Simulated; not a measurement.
## Where O_N puts its levels in the gap of Si3N4 (P6_3/m)

Charge states of O_N in Si3N4 (P6_3/m), set against the band edges. Model: a cell of 126 host atoms with 1 N taken out and 1 O put in.

Program: an electronic-structure code. Level of theory: place-levels on PBEsol runs: charge-transition levels and formation energies with image-charge correction and potential alignment at the atomic sites; PAW set soft_1. Results are calculated unless marked as measured.

## (1) The starting structure

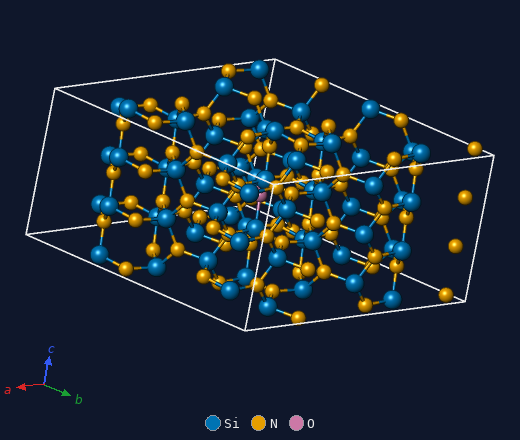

Start, viewed from a free direction; silicon blue, nitrogen orange, oxygen pink. Bonds to atoms that aren't drawn are left out. Some periodic images of atoms are drawn too.

The cell holds 126 atoms: 54 Si, 71 N and 1 O. Cell: a = 13.206 Å, b = 13.206 Å, c = 8.731 Å, α = 90.0°, β = 90.0°, γ = 120.0°. It derives from Si3N4 (space group P6_3/m). Nearest the centre at fractional (0.576, 0.453, 0.583): O83 at 0.00 Å, Si101 at 1.74 Å, Si59 at 1.74 Å, Si56 at 1.74 Å, N62 at 2.78 Å, N123 at 2.82 Å, N81 at 2.82 Å, N116 at 2.82 Å.

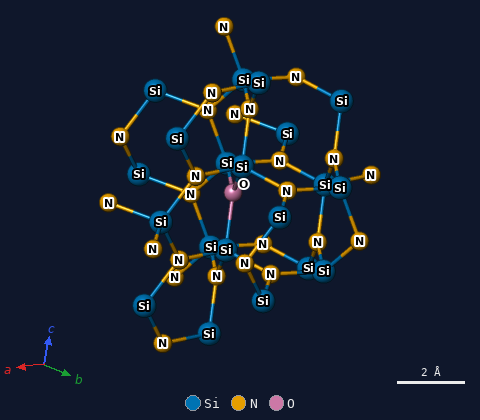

The atoms within 5 Å of the centre.

Screening for the image-charge correction: ε∞ = (4.29, 4.29, 4.37), ε0 = (8.29, 8.29, 8.25), from a response run on this crystal (DFPT, PBEsol) at that run's own cell.

The cell's shortest repeat is 8.7 Å.

## (2) What was run first

A transition level is the Fermi level at which two charge states cost the same, so each charge needs its own total energy, at its own relaxed structure.

Each atom starts 0.05 Å or so off its site in a random direction: a symmetric start keeps its symmetry, and would miss off-centre moves and Jahn–Teller distortions. Forces are taken at one point at (¼, ¼, ¼). The cell holds 1 electron more than the neutral one, with a uniform background that keeps it neutral on the whole.

The sampling was tested on the host first: at the k-points planned (1x1x1 shifted 0.25 0.25 0.25) its energy lies 0.000 eV an atom from the dense-mesh value, under the bound of 0.02 eV set for this test; that bounds the host's error, not the defect's.

One of the inputs; charge, spin and start change from state to state.

qm1.relax/input.yaml reads:

```yaml
crystal:
  lattice:
    - [11.43668588, 6.60297367, 0.0]
    - [-11.43668588, 6.60297367, 0.0]
    - [0.0, 0.0, 2.91025578]
  atoms:
    - { symbol: Si, position: [0.01950046, 0.80655545, 0.75] }
    - { symbol: Si, position: [0.3528338, 0.47322211, 0.75] }
    - { symbol: Si, position: [0.68616713, 0.13988878, 0.75] }
    - { symbol: Si, position: [0.21294502, 0.01950046, 0.25] }
    - { symbol: Si, position: [0.54627835, 0.68616713, 0.25] }
    - { symbol: Si, position: [0.87961168, 0.3528338, 0.25] }
    - { symbol: Si, position: [0.13988878, 0.45372165, 0.25] }
    - { symbol: Si, position: [0.47322211, 0.12038832, 0.25] }
    - { symbol: Si, position: [0.80655545, 0.78705498, 0.25] }
    - { symbol: Si, position: [0.19344455, 0.21294502, 0.75] }
    - { symbol: Si, position: [0.52677789, 0.87961168, 0.75] }
    - { symbol: Si, position: [0.86011122, 0.54627835, 0.75] }
    - { symbol: Si, position: [0.12038832, 0.6471662, 0.75] }
    - { symbol: Si, position: [0.45372165, 0.31383287, 0.75] }
    - { symbol: Si, position: [0.78705498, 0.98049954, 0.75] }
    - { symbol: Si, position: [0.31383287, 0.86011122, 0.25] }
    - { symbol: Si, position: [0.6471662, 0.52677789, 0.25] }
    - { symbol: Si, position: [0.98049954, 0.19344455, 0.25] }
    - { symbol: "N", position: [0.0, 0.66666667, 0.75] }
    - { symbol: "N", position: [0.33333333, 0.33333333, 0.75] }
    - { symbol: "N", position: [0.66666667, 0.0, 0.75] }
    - { symbol: "N", position: [0.0, 0.33333333, 0.25] }
    - { symbol: "N", position: [0.33333333, 0.0, 0.25] }
    - { symbol: "N", position: [0.66666667, 0.66666667, 0.25] }
    - { symbol: "N", position: [0.21345843, 0.45653274, 0.75] }
    - { symbol: "N", position: [0.54679176, 0.12319941, 0.75] }
    - { symbol: "N", position: [0.8801251, 0.78986608, 0.75] }
    - { symbol: "N", position: [0.09025902, 0.8801251, 0.25] }
    - { symbol: "N", position: [0.42359235, 0.54679176, 0.25] }
    - { symbol: "N", position: [0.75692569, 0.21345843, 0.25] }
    - { symbol: "N", position: [0.12319941, 0.57640765, 0.25] }
    - { symbol: "N", position: [0.45653274, 0.24307431, 0.25] }
    - { symbol: "N", position: [0.78986608, 0.90974098, 0.25] }
    - { symbol: "N", position: [0.21013392, 0.09025902, 0.75] }
    - { symbol: "N", position: [0.54346726, 0.75692569, 0.75] }
    - { symbol: "N", position: [0.87680059, 0.42359235, 0.75] }
    - { symbol: "N", position: [0.1198749, 0.21013392, 0.25] }
    - { symbol: "N", position: [0.45320824, 0.87680059, 0.25] }
    - { symbol: "N", position: [0.78654157, 0.54346726, 0.25] }
    - { symbol: "N", position: [0.24307431, 0.78654157, 0.75] }
    - { symbol: "N", position: [0.57640765, 0.45320824, 0.75] }
    - { symbol: "N", position: [0.90974098, 0.1198749, 0.75] }
  supercell: [1, 1, 3]
  defects: [{ substitution: { at: 82, symbol: O } }]
total_charge: -1
basis:
  ecutwfc: 420
  xc_grid: 2
hamiltonian:
  xc: pbesol
  pseudopotentials: { kind: paw, paw: { folder: soft_1 }, xc_functional: pbe }
kpoints:
  mp_grid: { grid: [1, 1, 1], shift: [0.25, 0.25, 0.25] }
scf:
  occupations: { method: fixed }
  max_iter: 80
output:
  forces: true
  charged_corrections: { epsilon: [4.29, 4.29, 4.37], static_epsilon: [8.29, 8.29, 8.25] }
relax:
  f_tol: 0.02
  max_steps: 80
  random_displacement: { amplitude: 0.05, seed: 8900 }
checkpoint:
  write: "../qm1.relax.run"
  compress: false
  write_wavefunctions: true
  write_every: 100000
```

Run with:

```sh
$ dft run input.yaml --threads 8 --pin off --max-ram 22609MiB --backend cpu --events-out ev --progress --plain --runs-dir out
```

Defect states can disperse in a cell of this size, so the energy is taken again at a 2×2×2 shifted mesh, on the relaxed structure.

The run of this state that the levels use, under PBEsol:

qm1.point/input.yaml reads:

```yaml
crystal:
  checkpoint: "../qm1.relax.run"
  host: checkpoint
total_charge: -1
basis:
  ecutwfc: 420
  xc_grid: 2
hamiltonian:
  xc: pbesol
  pseudopotentials: { kind: paw, paw: { folder: soft_1 }, xc_functional: pbe }
kpoints:
  mp_grid: { grid: [2, 2, 2], shift: [0.5, 0.5, 0.5] }
scf:
  occupations: { method: fermi_dirac, width: 0.01 }
  max_iter: 80
output:
  forces: true
  eigenvalues: true
  charged_corrections:
    epsilon: [4.29, 4.29, 4.37]
    static_epsilon: [8.29, 8.29, 8.25]
    defect_position: [0.576408, 0.453208, 0.583333]
  eigenstates: { localisation: true }
  populations: true
  band_densities: [{ bands: [v1, v1] }, { bands: [c1, c1] }]
  write_density: true
  write_potential: true
  volumetric_format: npy
checkpoint:
  read: "../qm1.relax.run"
  write: "../qm1.point.run"
  compress: false
  write_wavefunctions: false
  write_every: 100000
```

Relaxations under PBEsol at one point at (¼, ¼, ¼); times on 8 threads of Arm Neoverse V2, shared host:

```csv
charge,moment (μB),occupations,outcome,steps,largest displacement against the far atoms (Å),time
−1,0,fixed,converged,19,0.98,4.6 min
0,1,fixed,converged,11,0.50,5.5 min
+1,0,fixed,converged,7,0.09,1.8 min
```

Single points under PBEsol at a 2×2×2 shifted mesh; times on 8 threads of Arm Neoverse V2, shared host:

```csv
charge,moment (μB),occupations,outcome,time
−1,0,fermi-dirac,converged,2 min
0,1,fermi-dirac,converged,4.5 min
+1,0,fermi-dirac,converged,2 min
```

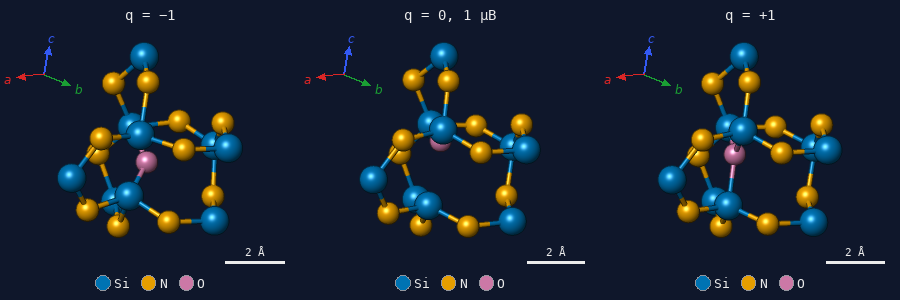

The structures near the centre after relaxation with PBEsol, by charge.

Distances (Å) from O83 to the nearest atoms after relaxation with PBEsol:

```csv
charge,moment (μB),1.,2.,3.,4.,5.,6.
−1,0,Si 1.62,Si 1.67,N 2.34,N 2.45,Si 2.48,N 2.51
0,1,Si 1.65,Si 1.65,Si 2.33,N 2.57,N 2.59,N 2.60
+1,0,Si 1.80,Si 1.80,Si 1.84,N 2.77,N 2.79,N 2.79
```

## (3) Levels against the band edges, PBEsol

A charged cell interacts with its images and the background, and its potential has another zero than the host's. place-levels removes the first by a point-charge model, screened by the static dielectric constant since the ions have relaxed around the charge, and the second by comparing potentials at atoms far from the defect.

The host is a run of the defect-free crystal in the same cutoffs, grids and k-points, so that basis and sampling errors cancel in part in the differences. Its band edges come from a run of the primitive cell that searches the zone for them. The host is run in a cell of 42 atoms on a matching mesh. Chemical potentials are energies per atom of N (N2 molecule) and O (O2 molecule), run with the same functional and cutoff.

levels.point.yaml reads:

```yaml
host:
  run: host.point.run
  levels_from: { run: edges.point.run }
states: [qm1.point.run, q0_M1.point.run, qp1.point.run]
geometry_from:
  qm1.point.run: qm1.relax.run
  q0_M1.point.run: q0_M1.relax.run
  qp1.point.run: qp1.relax.run
  host.point.run: host.relax.run
chemical_potentials:
  "N":
    energy: -378.476431
    dataset: "<sha256 of the dataset>"
  O:
    energy: -558.291301
    dataset: <sha256 of the dataset>
epsilon: [4.29, 4.29, 4.37]
static_epsilon: [8.29, 8.29, 8.25]
vertical:
  - { from: qm1.point.run, to: qm1.point_neutral.run }
  - { from: qp1.point.run, to: qp1.point_neutral.run }
```

Run with:

```sh
$ dft place-levels levels.point.yaml -- --threads 8 --pin off --max-ram 22609MiB
```

Numbers of over 12 decimals in the logs are rounded to 6 here.

What it wrote:

```text
[... repeated set-up lines and file paths are left out, and long positions are rounded to six places ...]
(+1/0) 3.498 eV above the valence edge, 0.688 eV under the conduction edge; not on the lower envelope
(0/-1) 2.561 eV above the valence edge, 1.625 eV under the conduction edge; not on the lower envelope
(+1/-1) 3.029 eV above the valence edge, 1.157 eV under the conduction edge: charges between them are lowest nowhere
formation energy of charge +1: -2.543 eV with the Fermi level at the valence edge
formation energy of charge 0: +0.955 eV with the Fermi level at the valence edge
formation energy of charge -1: +3.516 eV with the Fermi level at the valence edge
vertical -1 to 0: no energy, since no alignment is typed
  the change from vertical[0].from (qm1.point.run) to vertical[0].to (qm1.point_neutral.run): by its potential at epsilon [4.29, 4.29, 4.37] it stands at 0.656 0.542 0.622, with an rms radius of about 2.1 Å (1.3 1.0 1.3 Å across the planes of the cell's [...]
vertical +1 to 0: no energy, since no alignment is typed
  the change from vertical[1].from (qp1.point.run) to vertical[1].to (qp1.point_neutral.run): by its potential at epsilon [4.29, 4.29, 4.37] it stands at 0.607 0.493 0.584, with an rms radius of about 3.7 Å (1.9 2.1 2.3 Å across the planes of the cell's [...]
  edges by pbesol of host.levels_from (edges.point.run), its mesh sampled to repeats of 26.19 Å (the valence edge +0.130 eV and the conduction edge -0.336 eV from those of the host's own run), gap 4.186 eV; the host is sampled to repeats of 26.41 Å
  the defect's cells are sampled to repeats of 26.41 Å, like sampling
  charge +1: -61154.8688 eV with its correction of +0.202 eV, at epsilon [8.29, 8.29, 8.25], aligned at sites: -0.0158 eV, mean over 93 atomic sites at or beyond 4.37 Å from the defect at [0.5764, 0.4532, 0.5833], with -0.001341 for the charge's moments and [...]
  charge 0: +0.000 eV for its dipole among its images, +0.000 omitted
  charge -1: -61132.5661 eV with its correction of +0.175 eV, at epsilon [8.29, 8.29, 8.25], aligned at sites: +0.0433 eV, mean over 93 atomic sites at or beyond 4.37 Å from the defect at [0.5764, 0.4532, 0.5833], with +0.018373 for the charge's moments and [...]
  of states[2] (qp1.point.run): it parts from the run at its places by a charge that spreads by about 2.3 Å along one vector (1.5 Å or more is wide), by its potential at epsilon [4.29, 4.29, 4.37], taken for that of held ions (one typed too small widens it), [...]
  of states[1] (q0_M1.point.run): stability_check_not_made
  of vertical[1].from (qp1.point.run): it parts from the run at its places by a charge that spreads by about 2.3 Å along one vector (1.5 Å or more is wide), by its potential at epsilon [4.29, 4.29, 4.37], taken for that of held ions (one typed too small [...]
```

Run time: 0.42 s. Hardware: 8 threads of Arm Neoverse V2, shared host.

Levels between the charges placed, in eV above the valence top:

```csv
,gap (eV),(+1/0),(0/−1)
PBEsol,4.19,3.50,2.56
```

Corrections by state:

```csv
charge,moment (μB),image terms and alignment (eV),band filling (eV),ε used,"over the lowest of its charge, as the program ranks them, band filling apart (eV)"
+1,0.0,0.202,-,"principal values (8.25, 8.29, 8.29)",0.000
0,1.0,0.000,-,-,0.000
−1,0.0,0.175,-,"principal values (8.25, 8.29, 8.29)",0.000
```

The charged structures listed were also run neutral, and place-levels reads from each pair, by the potential or the spins, how wide the charge is by which they differ; that can be the carrier of either run.

```csv
charge,rms radius (Å),spread where it is widest against the cell (Å),wide from (Å),reading
+1,3.7,2.30,1.51,wide
−1,2.1,1.32,1.51,narrow
```

The neutral runs of these pairs need not share the spin of the lowest neutral state, and very wide values only mean spread over the cell.

From the program's caveats on the states, each cut to its opening words:

- charge +1: it parts from the run at its places by a charge that spreads by about 2.3 Å along one vector (1.5 Å or more is wide), by its potential at epsilon [4.29, 4.29, [...]
- charge 0 (1 μB): flagged: stability check not made

The host's formation energy from the elements is -1.218 eV per atom; it sets how far the chemical potentials can move.

Limit set by the element alone; other compounds of these elements are not counted. Chemical potentials from the elements' reference states: N 0.00 eV, Si -2.84 eV, O 0.00 eV. Formation energies (N-rich), with the Fermi level at the valence top and at the conduction bottom (gap 4.19 eV):

```csv
charge,at valence top (eV),at conduction bottom (eV),correction included (eV)
+1,-2.54,1.64,0.20
0,0.95,0.95,0.00
−1,3.52,-0.67,0.17
```

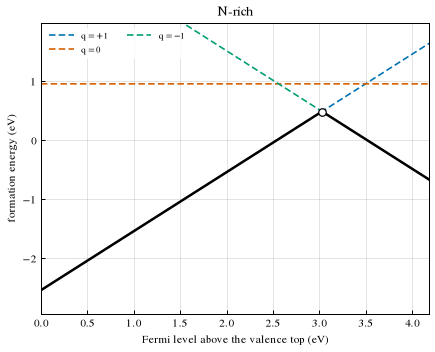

Formation energy against Fermi level; the thick line follows the lowest charge state and circles mark the transition levels.

Limit set by the element alone; other compounds of these elements are not counted. Chemical potentials from the elements' reference states: Si 0.00 eV, N -2.13 eV, O 0.00 eV. Formation energy by charge state (Si-rich; gap 4.19 eV):

```csv
charge,at valence top (eV),at conduction bottom (eV),correction included (eV)
+1,-4.67,-0.49,0.20
0,-1.18,-1.18,0.00
−1,1.38,-2.80,0.17
```

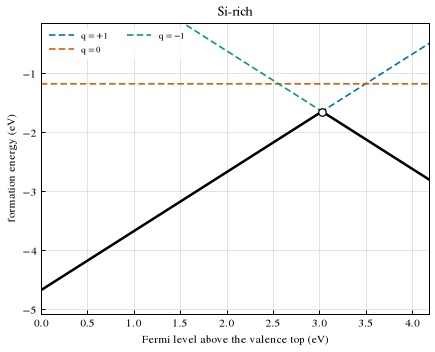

Formation energy against Fermi level; the thick line follows the lowest charge state and circles mark the transition levels.

Charge transition levels, in eV, zero at the valence-band top of the host:

```csv
,conduction bottom,valence top
O_N,4.19,0.00
```

```csv
,level,energy (eV)
O_N,(+1/−1),3.03
```

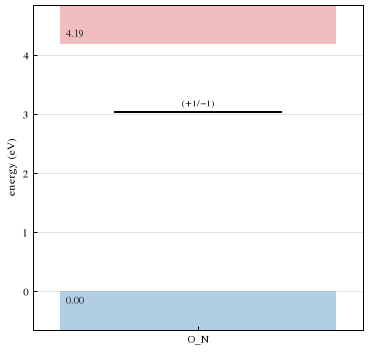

Charge transition levels. Shaded: valence and conduction bands.

## (4) Effect of the sampling

The relaxations' own energies give the levels at their sampling, for comparison.

levels.relax_mesh.yaml reads:

```yaml
host:
  run: host.relax.run
  levels_from: { run: edges.relax.run }
states: [qm1.relax.run, q0_M1.relax.run, qp1.relax.run]
chemical_potentials:
  "N":
    energy: -378.476431
    dataset: "<sha256 of the dataset>"
  O:
    energy: -558.291301
    dataset: <sha256 of the dataset>
```

Run with:

```sh
$ dft place-levels levels.relax_mesh.yaml -- --threads 8 --pin off --max-ram 22609MiB
```

What it wrote:

```text
[...]
formation energy of charge +1: -2.544 eV with the Fermi level at the valence edge
formation energy of charge 0: +0.954 eV with the Fermi level at the valence edge
formation energy of charge -1: +3.515 eV with the Fermi level at the valence edge
  edges by pbesol of host.levels_from (edges.relax.run), its mesh sampled to repeats of 26.19 Å (the valence edge +0.231 eV and the conduction edge -0.359 eV from those of the host's own run), gap 4.186 eV; the host is sampled to repeats of 15.83 Å
[... the lines on each state left out ...]
```

Elapsed: 0.15 s, on 8 threads.

Levels between neighbouring charges, in eV above the valence top:

```csv
,gap (eV),(+1/0),(0/−1)
"one point at (¼, ¼, ¼)",4.19,3.50,2.56
a 2×2×2 shifted mesh,4.19,3.50,2.56
```

Going from one point at (¼, ¼, ¼) to a 2×2×2 shifted mesh moves the levels that carry no band-filling term by up to 0.00 eV and formation energies against the elements by up to 0.00 eV.

## (5) Outcome

| Quantity | Value |
| --- | --- |
| gap of the host | 4.19 eV (PBEsol) |
| level (plus 1/0) | 3.50 eV above the valence top, not a change between lowest states |
| level (0/minus 1) | 2.56 eV above the valence top, not a change between lowest states |
| level (plus 1/minus 1) | 3.03 eV above the valence top |
| lowest of the charges placed, just above the valence top (0.02 eV) | +1 |
| lowest of the charges placed, just below the conduction bottom (0.02 eV) | −1 |
| lowest formation energy at mid-gap of the charges run, N-rich | -0.45 eV |
| lowest formation energy at mid-gap of the charges run, Si-rich | -2.58 eV |

What this shows: Of the charges placed (−1, 0 and +1), the lowest changes at 3.03 eV (+1/−1) above the valence top, in a gap of 4.19 eV. (+1/−1) passes over charge 0, which lies 0.47 eV above the two there; a lower structure or spin state of it, if missed, would change that. Charges above +1 and below −1 were not placed, so these runs say nothing of levels that involve them. States placed: +1 at 0 μB; 0 at 1 μB; −1 at 0 μB. Other spin states or structures, where not listed, weren't placed. At charge −1 the atom put in ends up to 1.0 Å from its starting place, so the name tells the start alone and the levels can join different sites. O is taken at its element; compounds, which aren't counted here, bound the chemical potentials and would shift these formation energies. The lowest formation energy (Si-rich) is negative across the gap, so the defect would form by itself: these chemical potentials lie beyond what competing compounds allow, or the host is unstable against it. Going from one point at (¼, ¼, ¼) to a 2×2×2 shifted mesh moves the levels that carry no band-filling term by up to 0.00 eV and formation energies against the elements by up to 0.00 eV. Limits: the images are only 8.7 Å apart; PBEsol makes the gap too small and tends to spread out bound carriers; where a gas molecule sets a chemical potential or the host's formation energy, its binding is uncorrected.

[Logs are printed without paths, hosts, clocks, repeated set-up lines and the standing remarks that a program may print on its own settings, such as how far it seeks lower states.]

[Hosts, paths, dates, database ids (printed as entryN), source tags and the programs' standing remarks are cut or masked in the printed files.]

[Where a table of states has a column of steps, it counts the stored structures, which are thinned; the runs took as many ionic steps or more.]

[A defect's name tells the site on which it was built; relaxed atoms can leave that site.]

[For some hosts the program warned that the k-mesh of the response run may be too coarse for force constants and the static dielectric constant; such warnings are not shown here.]
